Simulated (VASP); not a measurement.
**Shielding tensors and field gradients of TlF**

Aim: NMR shielding tensors and field gradients of TlF. The cell has space group I4/mmm. The start is a cell from a database of measured crystal structures.

Program: VASP 6.6.1. Level of theory: LDA; plane waves and PAW (Tl_d, F), in the first sound run; inputs show where later runs differ. Results are calculated unless marked as measured.

## (1) The starting structure

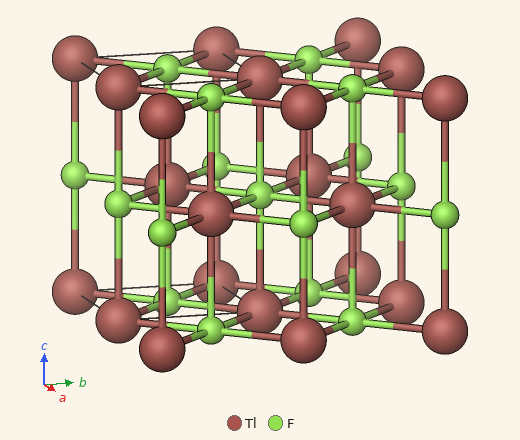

The cell as given, slightly off an axis (thallium brown, fluorine green). 2×2×1 cells are drawn. This picture shows the conventional cell, with its axes. Some periodic images of atoms are drawn too.

As a file:

```xyz
2
Lattice="-1.9020 1.9020 3.0600 1.9020 -1.9020 3.0600 1.9020 1.9020 -3.0600" Properties=species:S:1:pos:R:3 pbc="T T T"
Tl    0.0000    0.0000    0.0000
F     0.0000    0.0000    3.0600
```

## (2) Ground state

Linear response needs an insulator, so the gap is checked first.

Contents of INCAR:

```
SYSTEM = TlF
PREC = Accurate
ENCUT = 520
EDIFF = 1E-07
NELM = 100
ISMEAR = 0
SIGMA = 0.01
LREAL = .FALSE.
ALGO = Normal
GGA = CA
NBANDS = 16
LORBIT = 11
LWAVE = .FALSE.
LCHARG = .FALSE.
KPAR = 2
```

Contents of POSCAR:

```
TlF
1.0
   -1.9020000000      1.9020000000      3.0600000000
    1.9020000000     -1.9020000000      3.0600000000
    1.9020000000      1.9020000000     -3.0600000000
Tl F
1 1
Direct
    0.0000000000      0.0000000000      0.0000000000
    0.5000000000      0.5000000000      0.0000000000
```

Contents of KPOINTS:

```
Automatic mesh
0
Gamma
7 7 7
0 0 0
```

The projector-augmented-wave data sets are Tl_d and F (PBE family, release 64).

Command:

```console
$ mpirun -np 2 vasp_std
```

Log:

```text
[banner, memory and clock lines left out]
running    2 mpi-ranks, on    1 nodes
 distrk:  each k-point on    1 cores,    2 groups
 distr:  one band on    1 cores,    1 groups

 POSCAR found type information on POSCAR TlF
 POSCAR found :  2 types and       2 ions
|                                                                             |
|               ----> ADVICE to this user running VASP <----                  |
|                                                                             |
|     You enforced a specific xc type in the INCAR file but a different       |
|     [... a line on the potential file left out ...]
|     I HOPE YOU KNOW WHAT YOU ARE DOING!                                     |
|                                                                             |

 LDA part: xc-table for (Slater(with rela. corr.)+CA(PZ))
 , standard interpolation
 POSCAR, INCAR and KPOINTS ok, starting setup
 FFT: planning ... GRIDC
 FFT: planning ... GRID_SOFT
 FFT: planning ... GRID
 WAVECAR not read
 entering main loop
       N       E                     dE             d eps       ncg     rms          rms(c)
DAV:   1     0.987875274875E+02    0.98788E+02   -0.10984E+04  1328   0.115E+03
DAV:   2    -0.673871976937E+01   -0.10553E+03   -0.10192E+03  1520   0.266E+02
DAV:   3    -0.954690774386E+01   -0.28082E+01   -0.28042E+01  1592   0.417E+01
DAV:   4    -0.955856668415E+01   -0.11659E-01   -0.11659E-01  1656   0.295E+00
DAV:   5    -0.955866534669E+01   -0.98663E-04   -0.98662E-04  1688   0.271E-01    0.545E+00
DAV:   6    -0.850825110522E+01    0.10504E+01   -0.43356E+00  1304   0.189E+01    0.315E+00
DAV:   7    -0.846293222955E+01    0.45319E-01   -0.38031E-01  1400   0.428E+00    0.154E+00
DAV:   8    -0.842893241222E+01    0.34000E-01   -0.78846E-02  1456   0.235E+00    0.265E-01
DAV:   9    -0.842853433216E+01    0.39808E-03   -0.63624E-03  1696   0.484E-01    0.946E-02
DAV:  10    -0.842864691254E+01   -0.11258E-03   -0.88617E-04  1504   0.240E-01    0.408E-02
DAV:  11    -0.842862905417E+01    0.17858E-04   -0.46930E-04  1448   0.157E-01    0.249E-02
DAV:  12    -0.842860718179E+01    0.21872E-04   -0.11586E-04  1464   0.714E-02    0.607E-03
DAV:  13    -0.842860638147E+01    0.80033E-06   -0.10233E-05  1584   0.216E-02    0.122E-03
DAV:  14    -0.842860642769E+01   -0.46221E-07   -0.51966E-07  1592   0.458E-03
   1 F= -.84286064E+01 E0= -.84286064E+01  d E =-.248849E-98
```

Elapsed: 15 s, on 2 MPI ranks of AMD EPYC 7R43, shared host; peak memory 0.25 GiB; 28 s of CPU time.

The logs omit lines about the potential files and the build; timing stands in the text.

From OUTCAR (step 2):

```text
ion  position               nearest neighbor table
   1  0.000  0.000  0.000-   2 2.69   2 2.69   2 2.69   2 2.69
   2  0.500  0.500  0.000-   1 2.69   1 2.69   1 2.69   1 2.69

  LATTYP: Found a body centered tetragonal cell.
 ALAT       =     3.8040000000
 C/A-ratio  =     1.6088328076

 Subroutine GETGRP returns: Found 16 space group operations
 (whereof 16 operations were pure point group operations)

The static configuration has the point symmetry D_4h.

 Found     40 irreducible k-points:

   k-points           NKPTS =     40   k-points in BZ     NKDIM =     40   number of bands    NBANDS=     16

   dimension x,y,z NGX =    30 NGY =   30 NGZ =   30
   dimension x,y,z NGXF=    60 NGYF=   60 NGZF=   60

   ENCUT  =  520.0 eV  38.22 Ry    6.18 a.u.   7.58  7.58  7.58*2*pi/ulx,y,z

   NELECT =      20.0000    total number of electrons

 k-points in reciprocal lattice and weights: Automatic mesh
   0.00000000  0.00000000  0.00000000       0.003
   0.14285714  0.00000000  0.00000000       0.023
   0.28571429  0.00000000 -0.00000000       0.023
   0.42857143  0.00000000 -0.00000000       0.023
   0.14285714  0.14285714 -0.00000000       0.023
   0.28571429  0.14285714 -0.00000000       0.047
   0.42857143  0.14285714 -0.00000000       0.047
  -0.42857143  0.14285714  0.00000000       0.047
  -0.28571429  0.14285714  0.00000000       0.047
[...]
-0.42857143  0.42857143  0.42857143       0.012
  -0.42857143 -0.42857143  0.42857143       0.006

 average (electrostatic) potential at core
       1 -85.4648       2 -75.2349

 E-fermi :   1.8890

 k-point     1 :       0.0000    0.0000    0.0000
  band No.  band energies     occupation
    ...
      6      -7.3420      2.00000
      7      -3.0996      2.00000
      8      -0.8732      2.00000
      9      -0.8732      2.00000
     10      -0.5901      2.00000
     11      10.3613      0.00000
     12      11.9643      0.00000
     13      11.9643      0.00000
     14      13.9038      0.00000
     15      14.5396      0.00000
    ...

 k-point     2 :       0.1429    0.0000    0.0000
  band No.  band energies     occupation
    ...
      6      -7.3739      2.00000
      7      -3.2106      2.00000
      8      -0.7903      2.00000
      9      -0.6547      2.00000
     10      -0.4134      2.00000
     11       8.9306      0.00000
     12      10.4815      0.00000
     13      11.4176      0.00000
     14      13.0850      0.00000
     15      15.3534      0.00000
    ...

 k-point     3 :       0.2857    0.0000   -0.0000
  band No.  band energies     occupation
    ...
      6      -7.4147      2.00000
      7      -3.3333      2.00000
      8      -0.6008      2.00000
      9      -0.5805      2.00000
     10       0.4482      2.00000
     11       6.2648      0.00000
     12       9.1695      0.00000
     13      10.4876      0.00000
     14      12.6941      0.00000
     15      15.9643      0.00000
    ...

  Total       -0.6241539     -0.6241539     -1.3083761      0.0000000      0.0000000      0.0000000
  in kB      -22.5839467    -22.5839467    -47.3413628      0.0000000      0.0000000      0.0000000
  external PRESSURE =     -30.8364187 kB  Pullay stress =       0.0000000 kB

  energy-cutoff  :      520.00
  volume of cell :       44.28
      direct lattice vectors                 reciprocal lattice vectors
    -1.902000000  1.902000000  3.060000000     0.000000000  0.262881178  0.163398693
     1.902000000 -1.902000000  3.060000000     0.262881178  0.000000000  0.163398693
     1.902000000  1.902000000 -3.060000000     0.262881178  0.262881178  0.000000000

 POSITION                                       TOTAL-FORCE (eV/Angst)
 -----------------------------------------------------------------------------------
      0.00000      0.00000      0.00000        -0.000000     -0.000000     -0.000000
      0.00000      0.00000      3.06000         0.000000      0.000000      0.000000
 -----------------------------------------------------------------------------------
    total drift:                                0.000000     -0.000000      0.000000

  FREE ENERGIE OF THE ION-ELECTRON SYSTEM (eV)
  ---------------------------------------------------
  free  energy   TOTEN  =        -8.4286064277 eV

  energy  without entropy=       -8.4286064277  energy(sigma->0) =       -8.42860643

 total charge
# of ion       s       p       d       tot
------------------------------------------
    1        1.291   0.122   9.676  11.089
    2        1.735   4.264   0.000   5.999
--------------------------------------------------
tot          3.026   4.386   9.676  17.088

[... 3 further parts left out ...]
```

The gap is read on the k-mesh alone, so it is an upper bound where the band edges lie off the mesh. The PAW data sets were made with PBE, though LDA sets exist; this is a small mismatch.

This step gave:

* free energy (TOTEN): -8.429 eV
* Fermi energy: 1.889 eV
* pressure: -3.084 GPa
* gap on the k-mesh: 2.403 eV
* least direct gap on the k-mesh: 2.405 eV

The cell has a gap of 2.40 eV on this mesh and a pressure of -3.1 GPa, which holds the misfit of the given cell and coordinates with this functional, and any error of cutoff, mesh and data sets. Spin-orbit coupling is left out, which can shift or reorder these edges.

(Continued in part 2 of 2.)

[Lines on the potential files, build, host, timing and source positions are cut from VASP's logs without a mark.]

[Logs are printed without paths, hosts, clocks, repeated set-up lines and the standing remarks that a program may print on its own settings, such as how far it seeks lower states.]

[Hosts, paths, dates, database ids (printed as entryN), source tags and the programs' standing remarks are cut or masked in the printed files.]
